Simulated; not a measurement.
# C2HFS: a spread of methods, bases and states

How do the results and run time of C2HFS respond when the settings are drawn wide?

The runs use an electronic-structure code, Gaussian basis; the settings change from run to run.

**1. The geometry**

An earlier PBE0-D4/def2-TZVP relaxation fixed the geometry.

SMILES `FC#CS`, 5 atoms, charge 0, spin multiplicity 1.

Atoms are counted from 1 here; the program's logs count them from 0.

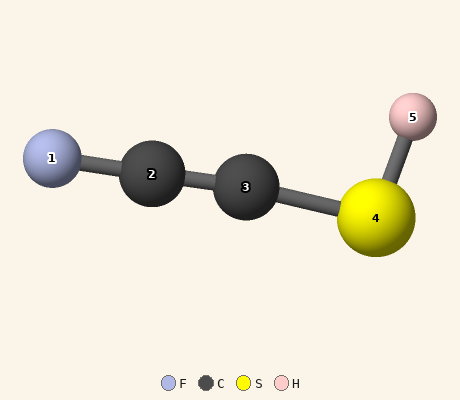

The structure; fluorine light blue, carbon dark grey, sulfur yellow, hydrogen pink; atoms are numbered from 1 in the order of the file.

Geometry (Å):

```xyz
5

F     1.4862   -1.4814    1.3233
C     0.6778   -0.8206    0.5964
C    -0.0767   -0.1850   -0.0825
S    -1.1947    0.5739   -1.0855
H    -0.8427    1.8393   -0.7931
```

**2. B2PLYP/def2-TZVPP**

This run has atoms shaken by 0.03 Å, relativity set to scalar.

The input, in.yaml:

```yaml
crystal:
  periodic: [false, false, false]
  atoms:
    - {symbol: F, position_ang: [1.464915, -1.517368, 1.305017]}
    - {symbol: C, position_ang: [0.715313, -0.846638, 0.564899]}
    - {symbol: C, position_ang: [-0.106601, -0.178647, -0.091188]}
    - {symbol: S, position_ang: [-1.165661, 0.580013, -1.078494]}
    - {symbol: H, position_ang: [-0.851928, 1.870727, -0.794204]}
basis:
  gaussian: {orbitals: def2-TZVPP}
hamiltonian: {xc: {name: B2PLYP}, pseudopotentials: {relativity: scalar}}
```

Started as:

```
$ dft run in.yaml --threads 2 --pin off --events-out ev --progress --plain --max-ram 4352MiB
```

The program printed:

```text
Functional definition: B2PLYP
  name "B2PLYP"
  cite "Grimme, J. Chem. Phys. 124, 034108 (2006) doi:10.1063/1.2148954"
  cite "Becke, Phys. Rev. A 38, 3098 (1988) doi:10.1103/PhysRevA.38.3098"
  cite "Lee, Yang & Parr, Phys. Rev. B 37, 785 (1988) doi:10.1103/PhysRevB.37.785"
  parameter a = 0.53
  parameter c = 0.27
  exchange = (1 - a)*b88_x + a*exact_x
  correlation = (1 - c)*lyp_c + c*(mp2_os + mp2_ss)
925 factors; integrals over basis functions are off by at most 8.8e-4 eV
mean field evaluation 1: about -15655.3860 eV, gradient 3.1e1 eV
mean field evaluation 2: about -15655.5792 eV, gradient 3.1e1 eV
mean field evaluation 4: about -15657.5989 eV, gradient 8.4e0 eV
mean field evaluation 8: about -15657.7505 eV, gradient 5.7e-1 eV
mean field evaluation 16: about -15657.7513 eV, gradient 5.0e-4 eV
mean field -15657.75126501 eV, -575.4117457842 hartree, gradient 4.1e-6 eV, S^2 0.000000; 0 other end points of the search recorded, 0 dependent functions left out
8 core orbitals not correlated: weight in the atoms' cores, before any rotation towards them, 1.000 or more for the frozen orbitals, at most 0.000 for the correlated occupied ones
reference -15657.75139589 eV, -575.4117505938 hartree; 11, 11 occupied and 130, 130 virtual orbitals, 925 factors
second order -24.12307063 eV of doubles, -0.00000000 eV of singles
Total energy: -15664.26462496 eV, -575.6511073473 hartree
Relativity: scalar
```

Run time: 2.4 s. Hardware: 2 threads of Arm Neoverse V2, shared host.

**3. B97M-V/6-31G***

This run has multiplicity 3.

The input, in.yaml:

```yaml
crystal:
  periodic: [false, false, false]
  atoms:
    - {symbol: F, position_ang: [1.486182, -1.481363, 1.323326]}
    - {symbol: C, position_ang: [0.677837, -0.820643, 0.596396]}
    - {symbol: C, position_ang: [-0.076679, -0.184971, -0.082469]}
    - {symbol: S, position_ang: [-1.194735, 0.573933, -1.085531]}
    - {symbol: H, position_ang: [-0.842705, 1.839345, -0.793123]}
basis:
  gaussian: {orbitals: "6-31G*"}
magnetization: {spin_polarized: true, initial_magnetization: 2}
hamiltonian: {xc: {name: B97M-V}}
output: {forces: true}
```

Same command.

The program printed (excerpt; [...] marks lines left out):

```text
Functional definition: B97M-V
  name "B97M-V"
  cite "Mardirossian & Head-Gordon, J. Chem. Phys. 142, 074111 (2015) doi:10.1063/1.4907719"
  cite "Becke, J. Chem. Phys. 107, 8554 (1997) doi:10.1063/1.475007"
  cite "Vydrov & Van Voorhis, J. Chem. Phys. 133, 244103 (2010) doi:10.1063/1.3521275"
  # Of w^i u^j: cxij and so on, Table III.
[...]
  gx(w, u) = cx00 + cx01*u + cx02*u^2 + (cx10 + cx11*u)*w
  gss(w, u) = css00 + css02*u^2 + css10*w + (css32*w^3 + css42*w^4)*u^2
  gos(w, u) = cos00 + cos01*u + cos03*u^3 + cos10*w + cos32*w^3*u^2
[...]
      + integral(e_c_pw_mod_opposite_spin*gos(b97_w_opposite, b97_u_opposite)) + vv10(b, c)
704 factors; their error is unknown
[...]
mean field -15630.10531504 eV, -574.3957758620 hartree, gradient 7.3e-5 eV, S^2 2.008641; 5 other end points of the search recorded, 0 dependent functions left out
[...]
reference -15630.10534771 eV, -574.3957770623 hartree; 20, 18 occupied and 46, 48 virtual orbitals, 704 factors
Total energy: -15630.10534771 eV, -574.3957770623 hartree
Atom 0 at     1.486182    -1.481363     1.323326 Å, force     0.097732    -1.333606     0.107428 eV/Å
Atom 1 at     0.677837    -0.820643     0.596396 Å, force     3.580618    -1.460713     3.197289 eV/Å
Atom 2 at    -0.076679    -0.184971    -0.082469 Å, force    -3.639694     4.073693    -3.290323 eV/Å
Atom 3 at    -1.194735     0.573933    -1.085531 Å, force    -1.328877    -3.996434    -1.116008 eV/Å
Atom 4 at    -0.842705     1.839345    -0.793123 Å, force     1.290220     2.717061     1.101614 eV/Å
Dipole moment:     0.178516    -0.097115     0.159786 e Å
```

Wall time 6.5 s (2 threads of Arm Neoverse V2, shared host).

Largest force 6.377 eV/Å, dipole 1.24 D, ⟨S²⟩ 2.009.

**4. wB97/STO-3G**

This run has unrestricted orbitals, atoms shaken by 0.15 Å, a grid of angular degree 47.

The input, in.yaml:

```yaml
crystal:
  periodic: [false, false, false]
  atoms:
    - {symbol: F, position_ang: [1.276836, -1.437009, 1.550944]}
    - {symbol: C, position_ang: [0.758831, -0.685631, 0.845267]}
    - {symbol: C, position_ang: [-0.088747, 0.191551, -0.220837]}
    - {symbol: S, position_ang: [-1.210941, 0.411030, -1.142365]}
    - {symbol: H, position_ang: [-0.958574, 1.835863, -0.795909]}
basis:
  gaussian: {orbitals: STO-3G, final_grid: {core_spheres: 20, valence_spheres: 16, degree: 47}}
magnetization: {spin_polarized: true, initial_magnetization: 0}
hamiltonian: {xc: {name: wB97}}
output: {forces: true}
```

Same command.

The program printed (excerpt; [...] marks lines left out):

```text
Functional definition: wB97
  name "wB97"
  cite "Chai & Head-Gordon, J. Chem. Phys. 128, 084106 (2008) doi:10.1063/1.2834918"
  cite "Becke, J. Chem. Phys. 107, 8554 (1997) doi:10.1063/1.475007"
[...]
  # The coefficients of nought are those of the uniform gas.
[...]
      + integral(e_c_pw_opposite_spin*poly(b97_u_opposite, 1, cos1, cos2, cos3, cos4))
319 factors; integrals over basis functions are off by at most 2.4e-5 eV
138 factors; integrals over basis functions are off by at most 1.4e-6 eV
[...]
mean field -15444.96450578 eV, -567.5919766146 hartree, gradient 1.8e-5 eV, S^2 1.063037; 3 other end points of the search recorded, 0 dependent functions left out
[...]
reference -15444.96450227 eV, -567.5919764854 hartree; 19, 19 occupied and 6, 6 virtual orbitals, 319 factors
Total energy: -15444.96450227 eV, -567.5919764854 hartree
Atom 0 at     1.276836    -1.437009     1.550944 Å, force     8.622222   -12.215387    11.387134 eV/Å
Atom 1 at     0.758831    -0.685631     0.845267 Å, force   -15.872909    19.176034   -19.859650 eV/Å
Atom 2 at    -0.088747     0.191551    -0.220837 Å, force    20.254957   -11.503176    18.596665 eV/Å
Atom 3 at    -1.210941     0.411030    -1.142365 Å, force   -10.892558     6.348791    -8.253712 eV/Å
Atom 4 at    -0.958574     1.835863    -0.795909 Å, force    -2.111713    -1.806262    -1.870437 eV/Å
Dipole moment:    -0.033516     0.039182     0.036347 e Å
```

Run time: 2.8 s. Hardware: 2 threads of Arm Neoverse V2, shared host.

Largest force 31.845 eV/Å, dipole 0.30 D, ⟨S²⟩ 1.063. The spin excess of 1.06 shows a contaminated determinant.

**5. RPBE/6-31G***

This run has charge +1, multiplicity 2, D3(BJ) with three-body dispersion, relativity set to scalar, the search for lower states set to light.

The input, in.yaml:

```yaml
crystal:
  periodic: [false, false, false]
  atoms:
    - {symbol: F, position_ang: [1.486182, -1.481363, 1.323326]}
    - {symbol: C, position_ang: [0.677837, -0.820643, 0.596396]}
    - {symbol: C, position_ang: [-0.076679, -0.184971, -0.082469]}
    - {symbol: S, position_ang: [-1.194735, 0.573933, -1.085531]}
    - {symbol: H, position_ang: [-0.842705, 1.839345, -0.793123]}
basis:
  gaussian: {orbitals: "6-31G*"}
total_charge: 1
magnetization: {spin_polarized: true, initial_magnetization: 1}
hamiltonian: {xc: {name: RPBE}, dispersion: d3bjatm, pseudopotentials: {relativity: scalar}}
scf: {lower_state_search: light}
output: {forces: true}
```

Same command.

The program printed (excerpt; [...] marks lines left out):

```text
Functional definition: RPBE
  name "RPBE"
  cite "Hammer, Hansen & Nørskov, Phys. Rev. B 59, 7413 (1999) doi:10.1103/PhysRevB.59.7413"
  cite "Perdew, Burke & Ernzerhof, Phys. Rev. Lett. 77, 3865 (1996) doi:10.1103/PhysRevLett.77.3865"
[...]
704 factors; their error is unknown
[...]
mean field -15657.92380401 eV, -575.4180864753 hartree, gradient 2.4e-5 eV, S^2 0.753094; 1 other end points of the search recorded, 0 dependent functions left out
[...]
reference -15657.92382466 eV, -575.4180872343 hartree; 19, 18 occupied and 47, 48 virtual orbitals, 704 factors
Total energy: -15658.47661025 eV, -575.4384017301 hartree
Relativity: scalar
Atom 0 at     1.486182    -1.481363     1.323326 Å, force    -0.622600     0.504942    -0.559772 eV/Å
Atom 1 at     0.677837    -0.820643     0.596396 Å, force     3.362210    -2.852480     3.025238 eV/Å
Atom 2 at    -0.076679    -0.184971    -0.082469 Å, force    -3.425512     2.849528    -3.081380 eV/Å
Atom 3 at    -1.194735     0.573933    -1.085531 Å, force     0.508807    -1.116526     0.468473 eV/Å
Atom 4 at    -0.842705     1.839345    -0.793123 Å, force     0.177094     0.614536     0.147441 eV/Å
Dipole moment:    -0.168382     0.399264    -0.155494 e Å
```

It took 1.4 s on 2 threads of Arm Neoverse V2, shared host.

Largest force 5.417 eV/Å, ⟨S²⟩ 0.753.

**6. CAM-B3LYP/cc-pVTZ-DK**

This run has atoms shaken by 0.03 Å, D3(BJ) dispersion, high accuracy, the search for lower states set to light.

The input, in.yaml:

```yaml
crystal:
  periodic: [false, false, false]
  atoms:
    - {symbol: F, position_ang: [1.490057, -1.497641, 1.262921]}
    - {symbol: C, position_ang: [0.664113, -0.825546, 0.553312]}
    - {symbol: C, position_ang: [-0.097188, -0.151379, -0.092992]}
    - {symbol: S, position_ang: [-1.172090, 0.608234, -1.080814]}
    - {symbol: H, position_ang: [-0.864940, 1.829948, -0.762912]}
basis:
  gaussian: {orbitals: cc-pVTZ-DK}
hamiltonian: {xc: {name: CAM-B3LYP}, dispersion: d3bj}
accuracy: high
scf: {lower_state_search: light}
output: {forces: true}
```

Same command.

The program printed (excerpt; [...] marks lines left out):

```text
Functional definition: CAM-B3LYP
  name "CAM-B3LYP"
  cite "Yanai, Tew & Handy, Chem. Phys. Lett. 393, 51 (2004) doi:10.1016/j.cplett.2004.06.011"
  cite "Iikura, Tsuneda, Yanai & Hirao, J. Chem. Phys. 115, 3540 (2001) doi:10.1063/1.1383587"
  cite "Becke, Phys. Rev. A 38, 3098 (1988) doi:10.1103/PhysRevA.38.3098"
  cite "Lee, Yang & Parr, Phys. Rev. B 37, 785 (1988) doi:10.1103/PhysRevB.37.785"
  cite "Vosko, Wilk & Nusair, Can. J. Phys. 58, 1200 (1980) doi:10.1139/p80-159"
[...]
  # Exact exchange under (alpha + beta erf(omega r))/r, Becke's under what is left of 1/r.
[...]
2201 factors; integrals over basis functions are off by at most 9.0e-9 eV
359 factors; integrals over basis functions are off by at most 2.3e-9 eV
[...]
mean field -15672.96670985 eV, -575.9709030685 hartree, gradient 3.2e-8 eV, S^2 0.000000; 0 other end points of the search recorded, 0 dependent functions left out
[...]
reference -15672.96672528 eV, -575.9709036356 hartree; 19, 19 occupied and 119, 119 virtual orbitals, 2201 factors
Total energy: -15673.03640014 eV, -575.9734641396 hartree
Relativity: scalar
Atom 0 at     1.490057    -1.497641     1.262921 Å, force    -0.151604     0.057357    -0.104469 eV/Å
Atom 1 at     0.664113    -0.825546     0.553312 Å, force    -0.757364     0.805331    -0.618060 eV/Å
Atom 2 at    -0.097188    -0.151379    -0.092992 Å, force     2.008524    -1.642678     1.676262 eV/Å
Atom 3 at    -1.172090     0.608234    -1.080814 Å, force    -1.401076    -0.464024    -1.273277 eV/Å
Atom 4 at    -0.864940     1.829948    -0.762912 Å, force     0.301521     1.244014     0.319544 eV/Å
Dipole moment:     0.005559     0.195941     0.005718 e Å
```

Run time: 7 s. Hardware: 2 threads of Arm Neoverse V2, shared host; peak memory 0.51 GiB.

Largest force 3.089 eV/Å, dipole 0.94 D.

**7. revPBE/def2-mTZVPP**

Set apart from the defaults: atoms shaken by 0.03 Å.

The input, in.yaml:

```yaml
crystal:
  periodic: [false, false, false]
  atoms:
    - {symbol: F, position_ang: [1.480507, -1.479935, 1.261597]}
    - {symbol: C, position_ang: [0.689435, -0.794816, 0.597402]}
    - {symbol: C, position_ang: [-0.078449, -0.171066, -0.103609]}
    - {symbol: S, position_ang: [-1.219896, 0.583203, -1.098606]}
    - {symbol: H, position_ang: [-0.849482, 1.866286, -0.738778]}
basis:
  gaussian: {orbitals: def2-mTZVPP}
hamiltonian: {xc: {name: revPBE}}
output: {forces: true}
```

Same command.

The program printed (excerpt; [...] marks lines left out):

```text
Functional definition: revPBE
  name "revPBE"
  cite "Zhang & Yang, Phys. Rev. Lett. 80, 890 (1998) doi:10.1103/PhysRevLett.80.890"
  cite "Perdew, Burke & Ernzerhof, Phys. Rev. Lett. 77, 3865 (1996) doi:10.1103/PhysRevLett.77.3865"
[...]
826 factors; their error is unknown
[...]
mean field -15637.96779701 eV, -574.6847167450 hartree, gradient 1.0e-5 eV, S^2 0.000000; 0 other end points of the search recorded, 0 dependent functions left out
[...]
reference -15637.96783104 eV, -574.6847179954 hartree; 19, 19 occupied and 75, 75 virtual orbitals, 826 factors
Total energy: -15637.96783104 eV, -574.6847179954 hartree
Atom 0 at     1.480507    -1.479935     1.261597 Å, force     2.124789    -1.709117     1.815395 eV/Å
Atom 1 at     0.689435    -0.794816     0.597402 Å, force    -2.036258     1.523065    -1.764025 eV/Å
Atom 2 at    -0.078449    -0.171066    -0.103609 Å, force     0.225614    -0.236332     0.216793 eV/Å
Atom 3 at    -1.219896     0.583203    -1.098606 Å, force    -0.036251     0.766421    -0.009717 eV/Å
Atom 4 at    -0.849482     1.866286    -0.738778 Å, force    -0.277895    -0.344037    -0.258446 eV/Å
Dipole moment:     0.046744     0.151660     0.045642 e Å
```

Wall time 0.8 s (2 threads of Arm Neoverse V2, shared host).

Largest force 3.276 eV/Å, dipole 0.79 D.

**8. LC-wPBE/def2-SVP**

The input, in.yaml:

```yaml
crystal:
  periodic: [false, false, false]
  atoms:
    - {symbol: F, position_ang: [1.486182, -1.481363, 1.323326]}
    - {symbol: C, position_ang: [0.677837, -0.820643, 0.596396]}
    - {symbol: C, position_ang: [-0.076679, -0.184971, -0.082469]}
    - {symbol: S, position_ang: [-1.194735, 0.573933, -1.085531]}
    - {symbol: H, position_ang: [-0.842705, 1.839345, -0.793123]}
basis:
  gaussian: {orbitals: def2-SVP}
hamiltonian: {xc: {name: LC-wPBE}}
```

The command is unchanged.

The program printed (excerpt; [...] marks lines left out):

```text
Functional definition: LC-wPBE
  name "LC-wPBE"
  cite "Vydrov & Scuseria, J. Chem. Phys. 125, 234109 (2006) doi:10.1063/1.2409292"
  cite "Heyd & Scuseria, J. Chem. Phys. 120, 7274 (2004) doi:10.1063/1.1668634"
  cite "Ernzerhof & Perdew, J. Chem. Phys. 109, 3313 (1998) doi:10.1063/1.476928"
  cite "Perdew, Burke & Ernzerhof, Phys. Rev. Lett. 77, 3865 (1996) doi:10.1103/PhysRevLett.77.3865"
  parent pbe
[...]
727 factors; their error is unknown
206 factors; integrals over basis functions are off by at most 2.9e-5 eV
[...]
mean field -15625.98202894 eV, -574.2442478926 hartree, gradient 5.7e-5 eV, S^2 0.000000; 0 other end points of the search recorded, 0 dependent functions left out
reference -15625.98202894 eV, -574.2442478927 hartree; 19, 19 occupied and 46, 46 virtual orbitals, 727 factors
Total energy: -15625.98202894 eV, -574.2442478927 hartree
```

It took 0.6 s on 2 threads of Arm Neoverse V2, shared host.

**9. B2PLYP/def2-mTZVPP**

This run has a grid of angular degree 11, finite nuclei, high accuracy.

Edit in.yaml of step 8 so:

```diff
@@ -9,3 +9,5 @@
 basis:
-  gaussian: {orbitals: def2-SVP}
-hamiltonian: {xc: {name: LC-wPBE}}
+  gaussian: {orbitals: def2-mTZVPP, final_grid: {core_spheres: 5, valence_spheres: 4, degree: 11}, nuclear_model: gaussian}
+hamiltonian: {xc: {name: B2PLYP}}
+accuracy: high
+output: {forces: true}
```

Same command.

The program printed (excerpt; [...] marks lines left out):

```text
Functional definition: B2PLYP
  name "B2PLYP"
  cite "Grimme, J. Chem. Phys. 124, 034108 (2006) doi:10.1063/1.2148954"
  cite "Becke, Phys. Rev. A 38, 3098 (1988) doi:10.1103/PhysRevA.38.3098"
  cite "Lee, Yang & Parr, Phys. Rev. B 37, 785 (1988) doi:10.1103/PhysRevB.37.785"
[...]
1702 factors; integrals over basis functions are off by at most 4.1e-9 eV
[...]
mean field -15628.25729935 eV, -574.3278625379 hartree, gradient 4.5e-8 eV, S^2 0.000000; 0 other end points of the search recorded, 0 dependent functions left out
8 core orbitals not correlated: weight in the atoms' cores, before any rotation towards them, 1.000 or more for the frozen orbitals, at most 0.000 for the correlated occupied ones
reference -15628.25733056 eV, -574.3278636846 hartree; 11, 11 occupied and 75, 75 virtual orbitals, 1702 factors
second order -20.60553446 eV of doubles, -0.00000000 eV of singles
[...]
Total energy: -15633.82082486 eV, -574.5323183293 hartree
Atom 0 at     1.486182    -1.481363     1.323326 Å, force     0.463736    -0.378149     0.417054 eV/Å
Atom 1 at     0.677837    -0.820643     0.596396 Å, force    -0.175625     0.128012    -0.157759 eV/Å
Atom 2 at    -0.076679    -0.184971    -0.082469 Å, force     0.215072    -0.131641     0.192764 eV/Å
Atom 3 at    -1.194735     0.573933    -1.085531 Å, force    -0.463135     0.384139    -0.416589 eV/Å
Atom 4 at    -0.842705     1.839345    -0.793123 Å, force    -0.040047    -0.002362    -0.035469 eV/Å
Dipole moment:     0.006112     0.198226     0.002334 e Å
```

It took 3.2 s on 2 threads of Arm Neoverse V2, shared host; peak memory 0.29 GiB.

Largest force 0.732 eV/Å, dipole 0.95 D.

**10. B2GP-PLYP/def2-TZVPD**

This run has multiplicity 3, coordinates scaled by 0.92, density fitting with def2-universal-jkfit.

The input, in.yaml:

```yaml
crystal:
  periodic: [false, false, false]
  atoms:
    - {symbol: F, position_ang: [1.367288, -1.362854, 1.217460]}
    - {symbol: C, position_ang: [0.623610, -0.754991, 0.548684]}
    - {symbol: C, position_ang: [-0.070545, -0.170173, -0.075871]}
    - {symbol: S, position_ang: [-1.099156, 0.528018, -0.998688]}
    - {symbol: H, position_ang: [-0.775289, 1.692197, -0.729674]}
basis:
  gaussian: {orbitals: def2-TZVPD, fitting: {mean_field: def2-universal-jkfit}}
magnetization: {spin_polarized: true, initial_magnetization: 2}
hamiltonian: {xc: {name: B2GP-PLYP}}
```

The command is unchanged.

The program printed (excerpt; [...] marks lines left out):

```text
Functional definition: B2GP-PLYP
  name "B2GP-PLYP"
  cite "Karton, Tarnopolsky, Lamère, Schatz & Martin, J. Phys. Chem. A 112, 12868 (2008) doi:10.1021/jp801805p"
  cite "Becke, Phys. Rev. A 38, 3098 (1988) doi:10.1103/PhysRevA.38.3098"
  cite "Lee, Yang & Parr, Phys. Rev. B 37, 785 (1988) doi:10.1103/PhysRevB.37.785"
[...]
373 factors; integrals over basis functions are off by at most 1.6e0 eV
[...]
mean field -15618.44858655 eV, -573.9673989910 hartree, gradient 9.7e-6 eV, S^2 2.033507; 5 other end points of the search recorded, 0 dependent functions left out
8 core orbitals not correlated: weight in the atoms' cores, before any rotation towards them, 1.000 or more for the frozen orbitals, at most 0.000 for the correlated occupied ones
reference -15618.44869092 eV, -573.9674028265 hartree; 12, 10 occupied and 149, 151 virtual orbitals, 373 factors
second order -21.57571900 eV of doubles, -0.00000000 eV of singles
Total energy: -15626.21594976 eV, -574.2528443240 hartree
```

It took 8 s on 2 threads of Arm Neoverse V2, shared host; peak memory 0.25 GiB.

⟨S²⟩ 2.034.

**11. The runs in one table**

```tsv
level	charge	multiplicity	geometry	functions	energy (eV)	time
B2PLYP/def2-TZVPP	0	1	shaken	149	-15664.265	2.4 s
B97M-V/6-31G*	0	3	relaxed	66	-15630.105	6.5 s
wB97/STO-3G	0	1	shaken	25	-15444.965	2.8 s
RPBE/6-31G*	1	2	relaxed	66	-15658.477	1.4 s
CAM-B3LYP/cc-pVTZ-DK	0	1	shaken	138	-15673.036	7 s
revPBE/def2-mTZVPP	0	1	shaken	94	-15637.968	0.8 s
LC-wPBE/def2-SVP	0	1	relaxed	65	-15625.982	0.6 s
B2PLYP/def2-mTZVPP	0	1	relaxed	94	-15633.821	3.2 s
B2GP-PLYP/def2-TZVPD	0	3	scaled	169	-15626.216	8 s
```

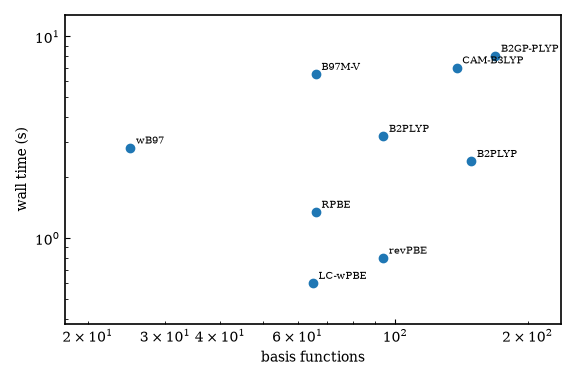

Wall time against the number of basis functions (shared host).

**12. Results**

| quantity | value |
| --- | --- |
| runs | 9 |
| quickest | LC-wPBE/def2-SVP, 0.6 s |
| slowest | B2GP-PLYP/def2-TZVPD, 8 s |
| spread of total energies, same state and geometry | 7.8 eV |

B2GP-PLYP/def2-TZVPD took 13 times as long as LC-wPBE/def2-SVP. Total energies of the same state differ by 8 eV between levels (basis, cores and relativity included), so only differences within one level mean anything. Relativity, where set, shifts totals too. At the PBE0-D4/def2-TZVP geometry and in the same state, other levels leave forces up to 0.73 eV/Å (B2PLYP/def2-mTZVPP), against 31.8 eV/Å where the atoms were moved.
